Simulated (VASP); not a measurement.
**Lattice of CuO (Tenorite) across functionals and dispersion corrections**

Which functional gives the lattice of CuO (Tenorite) as experiment finds it, and is a dearer one worth its cost? The levels: LDA, PBEsol, PBE, r2SCAN, PBE + D3(BJ), r2SCAN + rVV10, PBE + TS and PBE + D4. LASPH is on for some levels and off for others; the table marks which. The start is a cell from a database of measured crystal structures.

Calculated with VASP 6.6.1; LDA, no spin polarisation; plane waves and PAW (Cu, O), in the first sound run; inputs show where later runs differ.

**1. The structure**

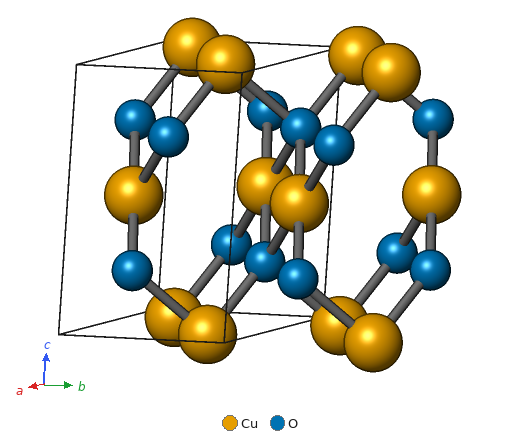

The starting structure, seen slightly off an axis (copper orange, oxygen blue). 1×2×1 cells are drawn. This picture shows the conventional cell, with its axes. Some periodic images of atoms are drawn too.

As a file:

```
Cu O
1.0
     2.34185   -1.71130    0.00000
     2.34185    1.71130    0.00000
    -0.85003    0.00000    5.05787
Cu O
2 2
Cartesian
  1.1709 0.8557 0.0000
  0.7459 -0.8557 2.5289
  2.1293 -0.2793 1.2645
  1.7043 0.2793 3.7934
```

**2. Relaxation with LDA**

The start need not lie at this functional's minimum. ISIF = 3 frees volume, shape and positions, and EDIFFG sets the threshold on forces and stress at which the search stops. LDA, the lowest rung, knows the local density alone.

Contents of INCAR:

```
SYSTEM = CuO
PREC = Accurate
ENCUT = 560
EDIFF = 1E-06
NELM = 100
ISMEAR = -1
SIGMA = 0.05
LREAL = .FALSE.
ALGO = Normal
GGA = CA
NBANDS = 23
LORBIT = 11
LWAVE = .FALSE.
LCHARG = .FALSE.
KPAR = 4
IBRION = 2
NSW = 60
ISIF = 3
EDIFFG = -0.01
```

Contents of POSCAR:

```
CuO
1.0
    2.3418500000     -1.7113000000      0.0000000000
    2.3418500000      1.7113000000      0.0000000000
   -0.8500274268      0.0000000000      5.0578693947
Cu O
2 2
Direct
    0.0000000000      0.5000000000      0.0000000000
    0.5000000000      0.0000000000      0.5000000000
    0.5816000000      0.4184000000      0.2500000000
    0.4184000000      0.5816000000      0.7500000000
```

Contents of KPOINTS:

```
Automatic mesh
0
Gamma
8 8 5
0 0 0
```

PAW data sets: Cu and O (PBE family, release 64).

Command:

```console
mpirun -np 4 vasp_std
```

Numbers of over 12 decimals in the logs are rounded to 6 here.

The log of the run:

```text
[banner, memory and clock lines left out]
running    4 mpi-ranks, on    1 nodes
 distrk:  each k-point on    1 cores,    4 groups
 distr:  one band on    1 cores,    1 groups

 POSCAR found type information on POSCAR CuO
 POSCAR found :  2 types and       4 ions
|                                                                             |
|               ----> ADVICE to this user running VASP <----                  |
|                                                                             |
|     You enforced a specific xc type in the INCAR file but a different       |
|     [... a line on the potential file left out ...]
|     I HOPE YOU KNOW WHAT YOU ARE DOING!                                     |
|                                                                             |

 LDA part: xc-table for (Slater(with rela. corr.)+CA(PZ))
 , standard interpolation
 POSCAR, INCAR and KPOINTS ok, starting setup
 FFT: planning ... GRIDC
 FFT: planning ... GRID_SOFT
 FFT: planning ... GRID
 WAVECAR not read
 entering main loop
       N       E                     dE             d eps       ncg     rms          rms(c)
DAV:   1     0.300496372954E+03    0.30050E+03   -0.17613E+04  4518   0.248E+03
DAV:   2     0.101815624814E+02   -0.29031E+03   -0.27093E+03  4383   0.427E+02
DAV:   3    -0.280632070823E+02   -0.38245E+02   -0.36165E+02  5664   0.173E+02
DAV:   4    -0.293581054759E+02   -0.12949E+01   -0.12905E+01  5115   0.336E+01
DAV:   5    -0.293800029382E+02   -0.21897E-01   -0.21892E-01  5621   0.381E+00    0.177E+01
DAV:   6    -0.271110022186E+02    0.22690E+01   -0.47100E+01  6213   0.176E+02    0.138E+01
DAV:   7    -0.231691604105E+02    0.39418E+01   -0.11540E+01  5125   0.128E+02    0.263E+00
DAV:   8    -0.233093347785E+02   -0.14017E+00   -0.20321E+00  4481   0.102E+01    0.169E+00
DAV:   9    -0.232581902361E+02    0.51145E-01   -0.77770E-02  6866   0.664E+00    0.457E-01
DAV:  10    -0.232551163448E+02    0.30739E-02   -0.14782E-02  5818   0.154E+00    0.386E-01
DAV:  11    -0.232532011020E+02    0.19152E-02   -0.68429E-03  6525   0.770E-01    0.783E-02
DAV:  12    -0.232532253837E+02   -0.24282E-04   -0.44573E-04  5949   0.294E-01    0.576E-02
DAV:  13    -0.232531849773E+02    0.40406E-04   -0.13041E-04  6886   0.128E-01    0.407E-03
DAV:  14    -0.232531854234E+02   -0.44611E-06   -0.80473E-06  4537   0.291E-02
   1 F= -.23253185E+02 E0= -.23244387E+02  d E =-.232532E+02
 curvature:   0.00 expect dE= 0.000E+00 dE for cont linesearch  0.000E+00
 trial: gam= 0.00000 g(F)=  0.173E-01 g(S)=  0.180E+00 ort = 0.000E+00 (trialstep = 0.100E+01)
 search vector abs. value=  0.197E+00
 bond charge predicted
       N       E                     dE             d eps       ncg     rms          rms(c)
DAV:   1    -0.260444144581E+02   -0.27912E+01   -0.51507E+01  5649   0.139E+02    0.133E+01
DAV:   2    -0.240915057718E+02    0.19529E+01   -0.16704E+01  5504   0.111E+02    0.528E+00
DAV:   3    -0.234008033999E+02    0.69070E+00   -0.29067E+00  5412   0.710E+01    0.295E+00
DAV:   4    -0.233122999407E+02    0.88503E-01   -0.41601E-01  6801   0.120E+01    0.136E+00
DAV:   5    -0.232851484069E+02    0.27152E-01   -0.11647E-01  7286   0.708E+00    0.691E-01
DAV:   6    -0.232765077016E+02    0.86407E-02   -0.22459E-02  6904   0.240E+00    0.140E-01
DAV:   7    -0.232765477898E+02   -0.40088E-04   -0.38707E-03  4842   0.543E-01    0.355E-02
DAV:   8    -0.232765631106E+02   -0.15321E-04   -0.17761E-04  7022   0.197E-01    0.238E-02
DAV:   9    -0.232765558995E+02    0.72111E-05   -0.14258E-05  6031   0.491E-02    0.133E-02
DAV:  10    -0.232765536796E+02    0.22199E-05   -0.10785E-05  6147   0.290E-02    0.106E-03
DAV:  11    -0.232765536929E+02   -0.13258E-07   -0.32975E-07  2307   0.738E-03
   2 F= -.23276554E+02 E0= -.23268057E+02  d E =-.233683E-01
[... from here on, the cycles between the ionic steps are left out ...]
   3 F= -.23311740E+02 E0= -.23303139E+02  d E =-.585547E-01
   4 F= -.23318647E+02 E0= -.23310084E+02  d E =-.690674E-02
   5 F= -.23327713E+02 E0= -.23319211E+02  d E =-.159733E-01
   6 F= -.23333675E+02 E0= -.23325180E+02  d E =-.596155E-02
   7 F= -.23348625E+02 E0= -.23340017E+02  d E =-.209120E-01
   8 F= -.23366866E+02 E0= -.23357721E+02  d E =-.391527E-01
   9 F= -.23370483E+02 E0= -.23361256E+02  d E =-.427694E-01
  10 F= -.23373856E+02 E0= -.23364649E+02  d E =-.337273E-02
  11 F= -.23382739E+02 E0= -.23373650E+02  d E =-.122567E-01
  12 F= -.23394447E+02 E0= -.23385700E+02  d E =-.239645E-01
  13 F= -.23390875E+02 E0= -.23382580E+02  d E =-.203919E-01
  14 F= -.23397646E+02 E0= -.23389106E+02  d E =-.271629E-01
  15 F= -.23399804E+02 E0= -.23391209E+02  d E =-.215835E-02
  16 F= -.23402872E+02 E0= -.23394153E+02  d E =-.522627E-02
  17 F= -.23402831E+02 E0= -.23393850E+02  d E =-.518483E-02
  18 F= -.23403887E+02 E0= -.23395041E+02  d E =-.624142E-02
  19 F= -.23405531E+02 E0= -.23396592E+02  d E =-.164432E-02
  20 F= -.23405561E+02 E0= -.23396462E+02  d E =-.167366E-02
  21 F= -.23405964E+02 E0= -.23396936E+02  d E =-.207665E-02
  22 F= -.23405963E+02 E0= -.23396946E+02  d E =-.207575E-02
  23 F= -.23405964E+02 E0= -.23396945E+02  d E =-.207726E-02
  24 F= -.23406358E+02 E0= -.23397326E+02  d E =-.393771E-03
  25 F= -.23407267E+02 E0= -.23398195E+02  d E =-.130288E-02
  26 F= -.23407855E+02 E0= -.23398703E+02  d E =-.189101E-02
  27 F= -.23408099E+02 E0= -.23398940E+02  d E =-.243310E-03
  28 F= -.23408750E+02 E0= -.23399572E+02  d E =-.894479E-03
  29 F= -.23409694E+02 E0= -.23400478E+02  d E =-.183851E-02
  30 F= -.23410007E+02 E0= -.23400723E+02  d E =-.215179E-02
  31 F= -.23410122E+02 E0= -.23400863E+02  d E =-.226696E-02
  32 F= -.23411157E+02 E0= -.23401903E+02  d E =-.103490E-02
  33 F= -.23413595E+02 E0= -.23404359E+02  d E =-.347229E-02
  34 F= -.23415772E+02 E0= -.23406609E+02  d E =-.564949E-02
  35 F= -.23415813E+02 E0= -.23406663E+02  d E =-.569100E-02
  36 F= -.23416201E+02 E0= -.23407088E+02  d E =-.388073E-03
  37 F= -.23416200E+02 E0= -.23407085E+02  d E =-.386490E-03
  38 F= -.23416201E+02 E0= -.23407087E+02  d E =-.387601E-03
 curvature:  -0.81 expect dE=-0.300E-03 dE for cont linesearch -0.274E-06
 trial: gam= 0.41672 g(F)=  0.391E-04 g(S)=  0.332E-03 ort = 0.327E-04 (trialstep = 0.969E+00)
 search vector abs. value=  0.945E-03
 bond charge predicted
       N       E                     dE             d eps       ncg     rms          rms(c)
DAV:   1    -0.234186513508E+02   -0.24496E-02   -0.10315E-01  6320   0.315E+00    0.349E-01
DAV:   2    -0.234171193670E+02    0.15320E-02   -0.42988E-03  5980   0.177E+00    0.189E-01
DAV:   3    -0.234166082137E+02    0.51115E-03   -0.13024E-03  5965   0.127E+00    0.120E-01
DAV:   4    -0.234163431176E+02    0.26510E-03   -0.52421E-04  6170   0.698E-01    0.151E-02
DAV:   5    -0.234163480812E+02   -0.49636E-05   -0.10052E-04  5374   0.104E-01    0.869E-03
DAV:   6    -0.234163472498E+02    0.83137E-06   -0.26863E-06  4355   0.416E-02
  39 F= -.23416347E+02 E0= -.23407262E+02  d E =-.146303E-03
 trial-energy change:   -0.000146  1 .order   -0.000173   -0.000373    0.000027
 step:   0.8670(harm=  0.9034)  dis= 0.00088  next Energy=   -23.416349 (dE=-0.148E-03)
 reached required accuracy - stopping structural energy minimisation
```

Elapsed: 2.9 min, on 4 MPI ranks of Intel Xeon 6975P-C (Granite Rapids), shared host; peak memory 0.86 GiB.

Lines that name or quote the potential files are left out of all logs, and their timing lines are given in words.

Parts of OUTCAR (step 2):

```text
ion  position               nearest neighbor table
   1  0.000  0.500  0.000-   3 1.95   4 1.95   4 1.96   3 1.96
   2  0.500  0.000  0.500-   4 1.95   3 1.95   4 1.96   3 1.96
   3  0.582  0.418  0.250-   2 1.95   1 1.95   2 1.96   1 1.96
   4  0.418  0.582  0.750-   1 1.95   2 1.95   2 1.96   1 1.96

  LATTYP: Found a base centered monoclinic cell.
 ALAT       =     4.6837000000
 B/A-ratio  =     0.7307470589
 C/A-ratio  =     1.0950317057
 COS(beta)  =    -0.1657361228

 Subroutine GETGRP returns: Found  4 space group operations
 (whereof  2 operations were pure point group operations)

The static configuration has the point symmetry S_2 .
 The point group associated with its full space group is C_2h.

 Found     93 irreducible k-points:

   k-points           NKPTS =     93   k-points in BZ     NKDIM =     93   number of bands    NBANDS=     23

   dimension x,y,z NGX =    24 NGY =   24 NGZ =   40
   dimension x,y,z NGXF=    48 NGYF=   48 NGZF=   80

   ENCUT  =  560.0 eV  41.16 Ry    6.42 a.u.   5.60  5.60  9.90*2*pi/ulx,y,z

   NELECT =      34.0000    total number of electrons

 k-points in reciprocal lattice and weights: Automatic mesh
   0.00000000  0.00000000  0.00000000       0.003
   0.12500000 -0.00000000  0.00000000       0.013
   0.25000000 -0.00000000  0.00000000       0.013
   0.37500000 -0.00000000  0.00000000       0.013
   0.50000000 -0.00000000  0.00000000       0.006
   0.12500000  0.12500000 -0.00000000       0.006
   0.25000000  0.12500000  0.00000000       0.013
   0.37500000  0.12500000  0.00000000       0.013
   0.50000000  0.12500000  0.00000000       0.013
[...]
-0.12500000 -0.25000000  0.40000000       0.013
  -0.12500000 -0.12500000  0.40000000       0.006

 average (electrostatic) potential at core
       1 -65.5656       2 -65.5656       3 -70.5017       4 -70.5017

 E-fermi :   5.3877

 k-point     1 :       0.0000    0.0000    0.0000
  band No.  band energies     occupation
    ...
     12       2.7361      2.00000
     13       2.8010      2.00000
     14       2.8039      2.00000
     15       2.8857      2.00000
     16       3.3150      2.00000
     17       6.0163      0.00001
     18       6.2111      0.00000
     19       7.0515      0.00000
     20      11.5678      0.00000
     21      12.9471      0.00000
    ...

 k-point     2 :       0.1250   -0.0000    0.0000
  band No.  band energies     occupation
    ...
     12       2.7614      2.00000
     13       2.7862      2.00000
     14       3.0012      2.00000
     15       3.0400      2.00000
     16       3.3635      2.00000
     17       5.8251      0.00032
     18       6.1122      0.00000
     19       7.5546      0.00000
     20      12.1569      0.00000
     21      12.4555      0.00000
    ...

 k-point     3 :       0.2500   -0.0000    0.0000
  band No.  band energies     occupation
    ...
     12       2.6898      2.00000
     13       2.7585      2.00000
     14       3.2577      2.00000
     15       3.3337      2.00000
     16       3.4351      2.00000
     17       5.5514      0.07298
     18       6.0058      0.00001
     19       8.6265      0.00000
     20      11.1942      0.00000
     21      13.5320      0.00000
    ...

  Total       -0.0370239      0.0096133     -0.0146907      0.0000000      0.0000000     -0.0206949
  in kB       -1.4422629      0.3744874     -0.5722748      0.0000000      0.0000000     -0.8061678
  external PRESSURE =      -0.5466834 kB  Pullay stress =       0.0000000 kB

  energy-cutoff  :      560.00
  volume of cell :       41.13
      direct lattice vectors                 reciprocal lattice vectors
     2.087470026 -1.939490058  0.157416777     0.238114700 -0.257799723  0.018693696
     2.087470026  1.939490058  0.157416777     0.238114700  0.257799723  0.018693696
    -0.396420166  0.000000000  5.049481279    -0.014846376  0.000000000  0.196874598

 POSITION                                       TOTAL-FORCE (eV/Angst)
 -----------------------------------------------------------------------------------
      1.04374      0.96975      0.07871         0.000000     -0.000000      0.000000
      0.84552     -0.96975      2.60345         0.000000     -0.000000      0.000000
      1.98836     -0.00431      1.41979         0.000000      0.006156      0.000000
      1.79015      0.00431      3.94453        -0.000000     -0.006156     -0.000000
 -----------------------------------------------------------------------------------
    total drift:                                0.000000      0.000000     -0.000000

  FREE ENERGIE OF THE ION-ELECTRON SYSTEM (eV)
  ---------------------------------------------------
  free  energy   TOTEN  =       -23.4163472498 eV

  energy  without entropy=      -23.3981765668  energy(sigma->0) =      -23.40726191

 reached required accuracy - stopping structural energy minimisation

 total charge
# of ion       s       p       d       tot
------------------------------------------
    1        0.427   0.456   9.148  10.031
    2        0.427   0.456   9.148  10.031
    3        1.565   3.390   0.000   4.955
    4        1.565   3.390   0.000   4.955
--------------------------------------------------
tot          3.985   7.692  18.295  29.972

[... 3 further parts left out ...]
```

This run has no spin polarisation, although Cu can carry a moment. The k-mesh is coarse for a metal. The PAW data sets were made with PBE, though LDA sets exist; this is a small mismatch. Oxides and halides of Cu are often magnetic insulators, and a metal at this level, without U or exact exchange, may be an artefact. The run keeps the 4 symmetry operations of its start, so it cannot find a distortion of lower symmetry.

Step by step (22 of 39):

```tsv
step	energy less that of the first step (eV)	largest force (eV/Å)	pressure (GPa)	volume (Å³)
1	0.0000	0.4232	-8.42	40.54
3	-0.0586	0.2192	0.70	38.77
5	-0.0745	0.0167	0.63	39.15
6	-0.0805	0.0008	0.05	39.34
8	-0.1137	0.1126	-3.25	40.92
10	-0.1207	0.1294	-4.03	41.41
12	-0.1413	0.0937	-1.99	41.42
14	-0.1445	0.0724	-1.16	41.39
15	-0.1466	0.0662	-0.67	41.27
17	-0.1496	0.0229	2.01	40.52
19	-0.1523	0.0464	0.47	40.86
21	-0.1528	0.0529	-0.31	40.94
23	-0.1528	0.0522	-0.19	40.94
25	-0.1541	0.0625	0.34	40.84
26	-0.1547	0.0803	0.88	40.70
28	-0.1556	0.0830	0.70	40.77
30	-0.1568	0.0862	-0.78	41.07
32	-0.1580	0.0742	-0.26	40.99
34	-0.1626	0.0246	0.36	41.02
35	-0.1626	0.0331	0.39	41.02
37	-0.1630	0.0170	-0.19	41.16
39	-0.1632	0.0062	-0.05	41.13
```

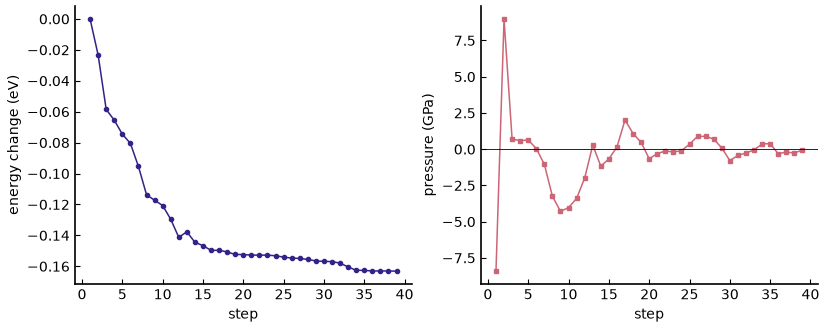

Energy and pressure along the relaxation.

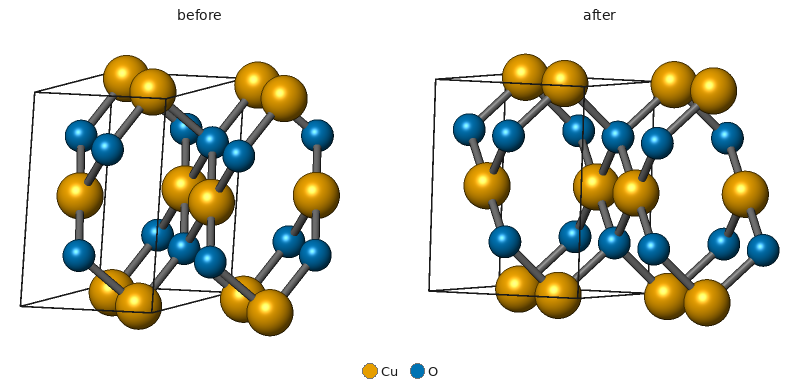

Before and after, at one scale.

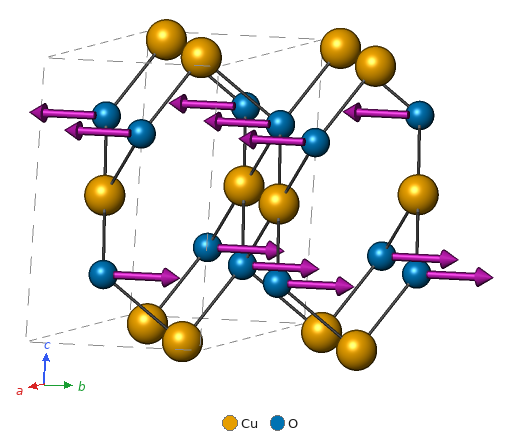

Displacements in the relaxation, exaggerated, measured against the changing cell; the longest in the cell stands for 0.31 Å. 1×2×1 conventional cells are drawn. Some periodic images of atoms are drawn too.

```tsv
cell as run	before	after	change
a (Å)	2.900	2.854	-1.6 %
b (Å)	2.900	2.854	-1.6 %
c (Å)	5.129	5.065	-1.2 %
α (°)	97.69	90.13	-7.7 %
β (°)	97.69	90.13	-7.7 %
γ (°)	72.31	85.63	+18.4 %
volume (Å³/atom)	10.13	10.28	+1.5 %
```

The atoms that moved most (Å, as changes of fractional coordinates times the final cell):

```tsv
atom	dx	dy	dz	length
O4	0.000	-0.312	0.000	0.312
O3	0.000	0.312	0.000	0.312
```

The relaxed structure:

```xyz
4
Lattice="2.0875 -1.9395 0.1574 2.0875 1.9395 0.1574 -0.3964 0.0000 5.0495" Properties=species:S:1:pos:R:3 pbc="T T T"
Cu    1.0437    0.9697    0.0787
Cu    0.8455   -0.9697    2.6034
O     1.9884   -0.0043    1.4198
O     1.7902    0.0043    3.9445
```

Numbers from this step:

* electrons: 34
* bands: 23
* irreducible k-points: 93
* symmetry operations: 4
* free energy (TOTEN): -23.42 eV
* energy at zero smearing: -23.41 eV
* Fermi energy: 5.388 eV
* pressure: -0.05467 GPa
* metallic: yes
* SCF cycles over all ionic steps: 285

It ends with a largest force of 0.006 eV/Å and a pressure of -0.05 GPa. The volume lies +1.5 % from that of the database's start. Against its usual tendency, LDA gives a cell larger than the listed one.

(Continued in part 2 of 4.)

[Lines on the potential files, build, host, timing and source positions are cut from VASP's logs without a mark.]

[Logs are printed without paths, hosts, clocks, repeated set-up lines and the standing remarks that a program may print on its own settings, such as how far it seeks lower states.]

[Hosts, paths, dates, database ids (printed as entryN), source tags and the programs' standing remarks are cut or masked in the printed files.]

[A measured line is paired with the nearest computed mode of its activity, which favours agreement.]

[In band tables of VASP the shares of atoms and orbitals are scaled to a sum of 1 inside the atoms' spheres.]
